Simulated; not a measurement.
# C2H7NOS2W: a spread of methods and bases

How do the results and run time of C2H7NOS2W respond when the settings are drawn wide?

The runs use an electronic-structure code, Gaussian basis; the settings change from run to run.

### Step 1. The molecule

The geometry comes from an earlier relaxation with PBE0-D4 in a triple-zeta def2 set; it is a stationary point, not always the lowest conformer. W takes a core potential in def2 sets; no spin-orbit term is included.

SMILES `C[N](C)[W]([OH])(=[S])=[S]`, 14 atoms, charge 0, spin multiplicity 1.

Atoms are counted from 1 here; the program's logs count them from 0.

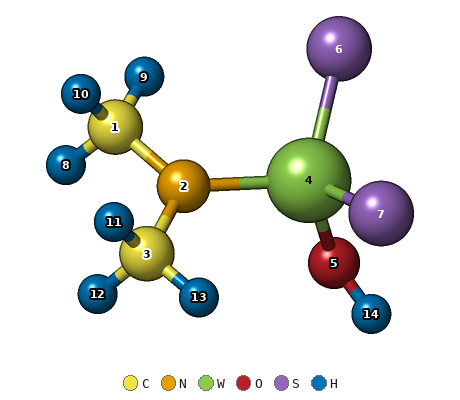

The structure; carbon yellow, nitrogen amber, tungsten green, oxygen red, sulfur purple, hydrogen blue; atoms are numbered from 1 in the order of the file.

### Step 2. B2PLYP/def2-mTZVP

Set apart from the defaults: atoms shaken by 0.03 Å, the search for lower states set to full.

in.yaml reads:

```yaml
crystal:
  periodic: [false, false, false]
  atoms:
    - {symbol: C, position_ang: [-0.364074, 0.056491, 1.712255]}
    - {symbol: N, position_ang: [0.151695, -0.054255, 0.317817]}
    - {symbol: C, position_ang: [1.263752, -0.980538, 0.207243]}
    - {symbol: W, position_ang: [-0.554411, 0.916640, -1.177052]}
    - {symbol: O, position_ang: [-1.722414, -0.254458, -2.093289]}
    - {symbol: S, position_ang: [-1.619130, 2.627104, -0.467234]}
    - {symbol: S, position_ang: [1.092509, 1.524677, -2.410598]}
    - {symbol: H, position_ang: [-0.650971, -1.003321, 2.061359]}
    - {symbol: H, position_ang: [-1.175269, 0.692474, 1.803647]}
    - {symbol: H, position_ang: [0.426036, 0.376259, 2.374296]}
    - {symbol: H, position_ang: [2.094316, -0.526580, 0.841370]}
    - {symbol: H, position_ang: [1.062363, -1.932073, 0.572588]}
    - {symbol: H, position_ang: [1.668056, -1.011601, -0.765742]}
    - {symbol: H, position_ang: [-1.560556, -0.591773, -2.957136]}
basis:
  gaussian: {orbitals: def2-mTZVP}
hamiltonian: {xc: {name: B2PLYP}}
scf: {lower_state_search: full}
output: {forces: true}
```

Started as:

```bash
dft run in.yaml --threads 2 --pin off --events-out ev --progress --plain --max-ram 22528MiB --backend cpu
```

What it wrote, shortened:

```text
Functional definition: B2PLYP
  name "B2PLYP"
  cite "Grimme, J. Chem. Phys. 124, 034108 (2006) doi:10.1063/1.2148954"
  cite "Becke, Phys. Rev. A 38, 3098 (1988) doi:10.1103/PhysRevA.38.3098"
  cite "Lee, Yang & Parr, Phys. Rev. B 37, 785 (1988) doi:10.1103/PhysRevB.37.785"
[...]
1767 factors; integrals over basis functions are off by at most 1.2e-3 eV
[...]
mean field -29198.07015710 eV, -1073.0092871105 hartree, gradient 3.7e-6 eV, S^2 0.000000; 3 other end points of the search recorded, 0 dependent functions left out
14 core orbitals not correlated: weight in the atoms' cores, before any rotation towards them, 1.000 or more for the frozen orbitals, at most 0.000 for the correlated occupied ones
reference -29198.07036044 eV, -1073.0092945833 hartree; 26, 26 occupied and 142, 142 virtual orbitals, 1767 factors
second order -44.82950165 eV of doubles, -0.00000000 eV of singles
[...]
Total energy: -29210.17432589 eV, -1073.4541071090 hartree
Atom 0 at    -0.364074     0.056491     1.712255 Å, force     1.355439    -3.288307    -0.248365 eV/Å
Atom 1 at     0.151695    -0.054255     0.317817 Å, force    -0.819925    -0.027945     0.961255 eV/Å
Atom 2 at     1.263752    -0.980538     0.207243 Å, force     1.821236     2.851280     1.406860 eV/Å
Atom 3 at    -0.554411     0.916640    -1.177052 Å, force     0.221024    -0.338146    -0.055082 eV/Å
Atom 4 at    -1.722414    -0.254458    -2.093289 Å, force    -0.781656     0.061796     0.877043 eV/Å
Atom 5 at    -1.619130     2.627104    -0.467234 Å, force    -0.580109     0.865207     0.405817 eV/Å
Atom 6 at     1.092509     1.524677    -2.410598 Å, force     0.636590     0.192638    -0.547921 eV/Å
Atom 7 at    -0.650971    -1.003321     2.061359 Å, force     0.192131     1.512773    -0.444016 eV/Å
Atom 8 at    -1.175269     0.692474     1.803647 Å, force    -1.509064     1.136644    -0.077582 eV/Å
Atom 9 at     0.426036     0.376259     2.374296 Å, force     0.404486     0.260841     0.179999 eV/Å
Atom 10 at     2.094316    -0.526580     0.841370 Å, force    -0.674490    -0.765101    -0.531791 eV/Å
Atom 11 at     1.062363    -1.932073     0.572588 Å, force    -0.663943    -1.779024     0.602965 eV/Å
Atom 12 at     1.668056    -1.011601    -0.765742 Å, force     0.132855    -0.187721    -1.195091 eV/Å
Atom 13 at    -1.560556    -0.591773    -2.957136 Å, force     0.265425    -0.494936    -1.334094 eV/Å
Dipole moment:     0.196227    -0.762539     0.334794 e Å
```

Run time: 32 s. Hardware: 2 threads of AMD EPYC 7R13, shared host.

Largest force 3.664 eV/Å, dipole 4.11 D.

### Step 3. PBE0-DH/def2-SVPD

in.yaml reads:

```yaml
crystal:
  periodic: [false, false, false]
  atoms:
    - {symbol: C, position_ang: [-0.363640, 0.045080, 1.710222]}
    - {symbol: N, position_ang: [0.140200, -0.030005, 0.351122]}
    - {symbol: C, position_ang: [1.279656, -0.924426, 0.240069]}
    - {symbol: W, position_ang: [-0.551966, 0.912721, -1.169215]}
    - {symbol: O, position_ang: [-1.703708, -0.250234, -2.109496]}
    - {symbol: S, position_ang: [-1.644886, 2.604302, -0.470368]}
    - {symbol: S, position_ang: [1.075894, 1.501446, -2.415835]}
    - {symbol: H, position_ang: [-0.686887, -0.946604, 2.047618]}
    - {symbol: H, position_ang: [-1.205640, 0.729437, 1.773604]}
    - {symbol: H, position_ang: [0.427655, 0.393861, 2.384747]}
    - {symbol: H, position_ang: [2.096540, -0.576311, 0.883604]}
    - {symbol: H, position_ang: [0.997180, -1.935322, 0.555832]}
    - {symbol: H, position_ang: [1.646306, -0.969012, -0.783847]}
    - {symbol: H, position_ang: [-1.506714, -0.554942, -2.998047]}
basis:
  gaussian: {orbitals: def2-SVPD}
hamiltonian: {xc: {name: PBE0-DH}}
output: {forces: true}
```

Same command.

What it wrote, shortened:

```text
Functional definition: PBE0-DH
  name "PBE0-DH"
  cite "Brémond & Adamo, J. Chem. Phys. 135, 024106 (2011) doi:10.1063/1.3604569"
  cite "Perdew, Burke & Ernzerhof, Phys. Rev. Lett. 77, 3865 (1996) doi:10.1103/PhysRevLett.77.3865"
[...]
2184 factors; integrals over basis functions are off by at most 1.0e-3 eV
[...]
mean field -29191.98126459 eV, -1072.7855244383 hartree, gradient 6.1e-6 eV, S^2 0.000000; 0 other end points of the search recorded, 0 dependent functions left out
14 core orbitals not correlated: weight in the atoms' cores, before any rotation towards them, 1.000 or more for the frozen orbitals, at most 0.000 for the correlated occupied ones
reference -29191.98129625 eV, -1072.7855256016 hartree; 26, 26 occupied and 188, 188 virtual orbitals, 2184 factors
second order -47.94627735 eV of doubles, -0.00000000 eV of singles
[...]
Atom 4 at    -1.703708    -0.250234    -2.109496 Å, force    -0.088579    -0.147718    -0.231777 eV/Å
Atom 5 at    -1.644886     2.604302    -0.470368 Å, force    -0.095607     0.207853     0.089480 eV/Å
Atom 6 at     1.075894     1.501446    -2.415835 Å, force     0.194609     0.087768    -0.131116 eV/Å
Atom 7 at    -0.686887    -0.946604     2.047618 Å, force    -0.030483    -0.088329     0.022129 eV/Å
Atom 8 at    -1.205640     0.729437     1.773604 Å, force    -0.103460     0.086119     0.004863 eV/Å
Atom 9 at     0.427655     0.393861     2.384747 Å, force     0.072441     0.036449     0.056123 eV/Å
Atom 10 at     2.096540    -0.576311     0.883604 Å, force     0.074389     0.040576     0.057528 eV/Å
Atom 11 at     0.997180    -1.935322     0.555832 Å, force    -0.032191    -0.087697     0.026768 eV/Å
Atom 12 at     1.646306    -0.969012    -0.783847 Å, force     0.041905    -0.005091    -0.125264 eV/Å
Atom 13 at    -1.506714    -0.554942    -2.998047 Å, force    -0.060505    -0.008761     0.051779 eV/Å
Dipole moment:     0.218386    -0.768844     0.334778 e Å
```

It took 38 s on 2 threads of AMD EPYC 7R13, shared host.

Largest force 0.289 eV/Å, dipole 4.16 D.

### Step 4. RPBE/def2-TZVPD

This run has atoms shaken by 0.15 Å, high accuracy.

in.yaml reads:

```yaml
crystal:
  periodic: [false, false, false]
  atoms:
    - {symbol: C, position_ang: [-0.362476, -0.023021, 1.681852]}
    - {symbol: N, position_ang: [0.067971, -0.268873, 0.210228]}
    - {symbol: C, position_ang: [1.262679, -0.856646, 0.296773]}
    - {symbol: W, position_ang: [-0.505169, 0.991312, -0.819175]}
    - {symbol: O, position_ang: [-1.407777, -0.523644, -2.149828]}
    - {symbol: S, position_ang: [-1.594730, 2.840465, -0.421311]}
    - {symbol: S, position_ang: [0.986806, 1.655913, -2.705949]}
    - {symbol: H, position_ang: [-0.994358, -0.889739, 1.989492]}
    - {symbol: H, position_ang: [-1.305877, 0.665683, 1.912560]}
    - {symbol: H, position_ang: [0.538369, 0.070444, 2.213814]}
    - {symbol: H, position_ang: [1.977666, -0.526122, 0.915411]}
    - {symbol: H, position_ang: [0.898152, -1.989272, 0.551710]}
    - {symbol: H, position_ang: [1.635914, -1.105137, -0.736633]}
    - {symbol: H, position_ang: [-1.544700, -0.096596, -2.813625]}
basis:
  gaussian: {orbitals: def2-TZVPD}
hamiltonian: {xc: {name: RPBE}}
accuracy: high
output: {forces: true}
```

Started as:

```bash
dft run in.yaml --threads 2 --pin off --events-out ev --progress --plain --max-ram 22528MiB --backend cuda --devices 0, --max-vram 18GiB
```

What it wrote, shortened:

```text
Functional definition: RPBE
  name "RPBE"
  cite "Hammer, Hansen & Nørskov, Phys. Rev. B 59, 7413 (1999) doi:10.1103/PhysRevB.59.7413"
  cite "Perdew, Burke & Ernzerhof, Phys. Rev. Lett. 77, 3865 (1996) doi:10.1103/PhysRevLett.77.3865"
[...]
5767 factors; integrals over basis functions are off by at most 1.4e-8 eV
[...]
mean field -29223.94383473 eV, -1073.9601272256 hartree, gradient 4.3e-8 eV, S^2 0.000000; 1 other end points of the search recorded, 0 dependent functions left out
[...]
reference -29223.94384146 eV, -1073.9601274731 hartree; 40, 40 occupied and 309, 309 virtual orbitals, 5767 factors
Total energy: -29223.94384146 eV, -1073.9601274731 hartree
Atom 0 at    -0.362476    -0.023021     1.681852 Å, force    -4.791869    -0.702593    -0.362706 eV/Å
Atom 1 at     0.067971    -0.268873     0.210228 Å, force    -0.795784    -0.100461     7.975008 eV/Å
[...]
Atom 4 at    -1.407777    -0.523644    -2.149828 Å, force     3.275039    -5.883585    15.124086 eV/Å
Atom 5 at    -1.594730     2.840465    -0.421311 Å, force    -0.136039    -0.476488     0.878588 eV/Å
Atom 6 at     0.986806     1.655913    -2.705949 Å, force    -1.982988    -0.939312     3.545426 eV/Å
Atom 7 at    -0.994358    -0.889739     1.989492 Å, force     1.124231    -0.656468    -0.016399 eV/Å
Atom 8 at    -1.305877     0.665683     1.912560 Å, force     2.451092     0.032625    -0.915924 eV/Å
Atom 9 at     0.538369     0.070444     2.213814 Å, force     0.844701     0.627793     1.349335 eV/Å
Atom 10 at     1.977666    -0.526122     0.915411 Å, force     2.662494     1.538050     2.536736 eV/Å
Atom 11 at     0.898152    -1.989272     0.551710 Å, force     1.546930     1.587737     0.288010 eV/Å
Atom 12 at     1.635914    -1.105137    -0.736633 Å, force     0.256426     0.711300     0.622743 eV/Å
Atom 13 at    -1.544700    -0.096596    -2.813625 Å, force    -2.782935     8.098762   -13.208870 eV/Å
Dipole moment:     0.248916    -0.691557     1.147252 e Å
```

Run time: 12 s. Hardware: 1 × H100 (card shared with other runs) with 2 threads of AMD EPYC 7R13, shared host; peak host memory 1.5 GiB.

Largest force 16.555 eV/Å, dipole 6.54 D.

### Step 5. r2SCAN/def2-TZVPP

Options: a point charge of 0.50 e beside it, D3(BJ) dispersion.

in.yaml reads:

```yaml
crystal:
  periodic: [false, false, false]
  atoms:
    - {symbol: C, position_ang: [-0.363640, 0.045080, 1.710222]}
    - {symbol: N, position_ang: [0.140200, -0.030005, 0.351122]}
    - {symbol: C, position_ang: [1.279656, -0.924426, 0.240069]}
    - {symbol: W, position_ang: [-0.551966, 0.912721, -1.169215]}
    - {symbol: O, position_ang: [-1.703708, -0.250234, -2.109496]}
    - {symbol: S, position_ang: [-1.644886, 2.604302, -0.470368]}
    - {symbol: S, position_ang: [1.075894, 1.501446, -2.415835]}
    - {symbol: H, position_ang: [-0.686887, -0.946604, 2.047618]}
    - {symbol: H, position_ang: [-1.205640, 0.729437, 1.773604]}
    - {symbol: H, position_ang: [0.427655, 0.393861, 2.384747]}
    - {symbol: H, position_ang: [2.096540, -0.576311, 0.883604]}
    - {symbol: H, position_ang: [0.997180, -1.935322, 0.555832]}
    - {symbol: H, position_ang: [1.646306, -0.969012, -0.783847]}
    - {symbol: H, position_ang: [-1.506714, -0.554942, -2.998047]}
basis:
  gaussian: {orbitals: def2-TZVPP, point_charges: [{charge: 0.50, position_ang: [5.968, -0.513, 0.849]}]}
hamiltonian: {xc: {name: r2SCAN}, dispersion: d3bj}
output: {forces: true}
```

Same command.

What it wrote, shortened:

```text
Warning: the engine holds no damping parameters fitted to this dispersion correction and functional, so the run takes those fitted to r2scan beside the three-body term, which d3bj leaves out (hamiltonian.dispersion, under Limitations)
Functional definition: r2SCAN
  name "r2SCAN"
  cite "Furness, Kaplan, Ning, Perdew & Sun, J. Phys. Chem. Lett. 11, 8208 (2020) doi:10.1021/acs.jpclett.0c02405"
  cite "Furness, Kaplan, Ning, Perdew & Sun, J. Phys. Chem. Lett. 11, 9248 (2020) doi:10.1021/acs.jpclett.0c03077"
  parent r2scan
[...]
1982 factors; their error is unknown
[...]
mean field -29226.64284162 eV, -1074.0593138994 hartree, gradient 4.1e-5 eV, S^2 0.000000; 0 other end points of the search recorded, 0 dependent functions left out
[...]
reference -29226.64285541 eV, -1074.0593144064 hartree; 40, 40 occupied and 322, 322 virtual orbitals, 1982 factors
Total energy: -29226.78444922 eV, -1074.0645178828 hartree
[...]
Atom 3 at    -0.551966     0.912721    -1.169215 Å, force    -0.250488    -0.082743    -0.146564 eV/Å
Atom 4 at    -1.703708    -0.250234    -2.109496 Å, force    -0.059978    -0.026480     0.026054 eV/Å
Atom 5 at    -1.644886     2.604302    -0.470368 Å, force    -0.135573     0.208020     0.091314 eV/Å
Atom 6 at     1.075894     1.501446    -2.415835 Å, force     0.339231     0.107818    -0.220256 eV/Å
Atom 7 at    -0.686887    -0.946604     2.047618 Å, force     0.003020     0.010470     0.005341 eV/Å
Atom 8 at    -1.205640     0.729437     1.773604 Å, force     0.027266    -0.021900    -0.004919 eV/Å
Atom 9 at     0.427655     0.393861     2.384747 Å, force     0.000563     0.006273     0.013828 eV/Å
Atom 10 at     2.096540    -0.576311     0.883604 Å, force     0.024757     0.026858     0.077955 eV/Å
Atom 11 at     0.997180    -1.935322     0.555832 Å, force     0.023889     0.001240     0.016848 eV/Å
Atom 12 at     1.646306    -0.969012    -0.783847 Å, force    -0.032520     0.000560    -0.006799 eV/Å
Atom 13 at    -1.506714    -0.554942    -2.998047 Å, force    -0.003996    -0.025922    -0.069806 eV/Å
Dipole moment:    -0.003843    -0.747117     0.275202 e Å
```

It took 4 s on 1 × H100 (card shared with other runs) with 2 threads of AMD EPYC 7R13, shared host.

Largest force 0.419 eV/Å, dipole 3.82 D.

### Step 6. PBEsol/def2-TZVPP

Set apart from the defaults: atoms shaken by 0.03 Å, D3(BJ) with three-body dispersion.

in.yaml reads:

```yaml
crystal:
  periodic: [false, false, false]
  atoms:
    - {symbol: C, position_ang: [-0.349101, 0.105699, 1.686294]}
    - {symbol: N, position_ang: [0.145025, -0.010435, 0.342820]}
    - {symbol: C, position_ang: [1.286797, -0.928547, 0.209292]}
    - {symbol: W, position_ang: [-0.553625, 0.893293, -1.184700]}
    - {symbol: O, position_ang: [-1.712200, -0.262925, -2.126799]}
    - {symbol: S, position_ang: [-1.629877, 2.596160, -0.491531]}
    - {symbol: S, position_ang: [1.065682, 1.491420, -2.496693]}
    - {symbol: H, position_ang: [-0.667931, -0.979707, 2.038026]}
    - {symbol: H, position_ang: [-1.225560, 0.728788, 1.749755]}
    - {symbol: H, position_ang: [0.443871, 0.391974, 2.377783]}
    - {symbol: H, position_ang: [2.134739, -0.590187, 0.836121]}
    - {symbol: H, position_ang: [0.986751, -1.951006, 0.503080]}
    - {symbol: H, position_ang: [1.643677, -0.922587, -0.842572]}
    - {symbol: H, position_ang: [-1.535699, -0.594348, -3.010051]}
basis:
  gaussian: {orbitals: def2-TZVPP}
hamiltonian: {xc: {name: PBEsol}, dispersion: d3bjatm}
output: {forces: true}
```

Same command.

What it wrote, shortened:

```text
Functional definition: PBEsol
  name "PBEsol"
  cite "Perdew et al., Phys. Rev. Lett. 100, 136406 (2008) doi:10.1103/PhysRevLett.100.136406"
  cite "Perdew, Burke & Ernzerhof, Phys. Rev. Lett. 77, 3865 (1996) doi:10.1103/PhysRevLett.77.3865"
  parent pbesol
[...]
1982 factors; their error is unknown
[...]
mean field -29156.18168053 eV, -1071.4699139898 hartree, gradient 5.0e-5 eV, S^2 0.000000; 0 other end points of the search recorded, 0 dependent functions left out
[...]
reference -29156.18172872 eV, -1071.4699157605 hartree; 40, 40 occupied and 322, 322 virtual orbitals, 1982 factors
Total energy: -29156.40663017 eV, -1071.4781807365 hartree
Atom 0 at    -0.349101     0.105699     1.686294 Å, force    -0.323907    -2.869503     0.506980 eV/Å
Atom 1 at     0.145025    -0.010435     0.342820 Å, force     0.627975    -0.241667    -0.067941 eV/Å
[...]
Atom 4 at    -1.712200    -0.262925    -2.126799 Å, force    -0.231775     0.102136     0.581791 eV/Å
Atom 5 at    -1.629877     2.596160    -0.491531 Å, force    -0.205009     0.263185     0.113170 eV/Å
Atom 6 at     1.065682     1.491420    -2.496693 Å, force    -0.359578    -0.163056     0.414090 eV/Å
Atom 7 at    -0.667931    -0.979707     2.038026 Å, force     0.357451     1.610372    -0.410255 eV/Å
Atom 8 at    -1.225560     0.728788     1.749755 Å, force    -0.365309     0.537497     0.063882 eV/Å
Atom 9 at     0.443871     0.391974     2.377783 Å, force     0.289888     0.412844     0.270645 eV/Å
Atom 10 at     2.134739    -0.590187     0.836121 Å, force    -0.110247    -0.025424     0.095549 eV/Å
Atom 11 at     0.986751    -1.951006     0.503080 Å, force     0.042484     0.012305     0.006428 eV/Å
Atom 12 at     1.643677    -0.922587    -0.842572 Å, force    -0.139018    -0.117603     0.308343 eV/Å
Atom 13 at    -1.535699    -0.594348    -3.010051 Å, force     0.151357    -0.150915    -0.482626 eV/Å
Dipole moment:     0.169318    -0.789275     0.339368 e Å
```

It took 3.4 s on 1 × H100 (card shared with other runs) with 2 threads of AMD EPYC 7R13, shared host.

Largest force 2.932 eV/Å, dipole 4.21 D.

### Step 7. wB97X-V/def2-TZVPD

This run has charge -1, multiplicity 2, atoms shaken by 0.08 Å.

in.yaml reads:

```yaml
crystal:
  periodic: [false, false, false]
  atoms:
    - {symbol: C, position_ang: [-0.431713, 0.182086, 1.682012]}
    - {symbol: N, position_ang: [0.157615, 0.024151, 0.335684]}
    - {symbol: C, position_ang: [1.406173, -1.055425, 0.157420]}
    - {symbol: W, position_ang: [-0.520110, 0.908614, -1.180130]}
    - {symbol: O, position_ang: [-1.637772, -0.144960, -2.168394]}
    - {symbol: S, position_ang: [-1.675148, 2.610413, -0.363838]}
    - {symbol: S, position_ang: [1.112947, 1.569945, -2.349972]}
    - {symbol: H, position_ang: [-0.723669, -0.909147, 1.932879]}
    - {symbol: H, position_ang: [-1.271017, 0.725665, 1.749710]}
    - {symbol: H, position_ang: [0.531929, 0.364962, 2.375158]}
    - {symbol: H, position_ang: [2.073011, -0.562868, 0.890280]}
    - {symbol: H, position_ang: [1.031092, -1.942047, 0.563937]}
    - {symbol: H, position_ang: [1.689445, -0.919391, -0.693225]}
    - {symbol: H, position_ang: [-1.535228, -0.753133, -2.891891]}
basis:
  gaussian: {orbitals: def2-TZVPD}
total_charge: -1
magnetization: {spin_polarized: true, initial_magnetization: 1}
hamiltonian: {xc: {name: wB97X-V}}
```

Same command.

What it wrote, shortened:

```text
Functional definition: wB97X-V
  name "wB97X-V"
  cite "Mardirossian & Head-Gordon, Phys. Chem. Chem. Phys. 16, 9904 (2014) doi:10.1039/C3CP54374A"
  cite "Becke, J. Chem. Phys. 107, 8554 (1997) doi:10.1063/1.475007"
  cite "Vydrov & Van Voorhis, J. Chem. Phys. 133, 244103 (2010) doi:10.1063/1.3521275"
[...]
      + integral(e_c_pw_opposite_spin*poly(b97_u_opposite, cos0, cos1)) + vv10(b, c)
2046 factors; their error is unknown
622 factors; integrals over basis functions are off by at most 2.8e-5 eV
[...]
mean field -29221.91841539 eV, -1073.8856944378 hartree, gradient 2.5e-5 eV, S^2 0.757479; 4 other end points of the search recorded, 0 dependent functions left out
reference -29221.91841291 eV, -1073.8856943469 hartree; 41, 40 occupied and 308, 309 virtual orbitals, 2046 factors
Total energy: -29221.91841291 eV, -1073.8856943469 hartree
```

It took 15 s on 1 × H100 (card shared with other runs) with 2 threads of AMD EPYC 7R13, shared host; peak host memory 1.3 GiB.

⟨S²⟩ 0.757.

[end of part 1 of 2]
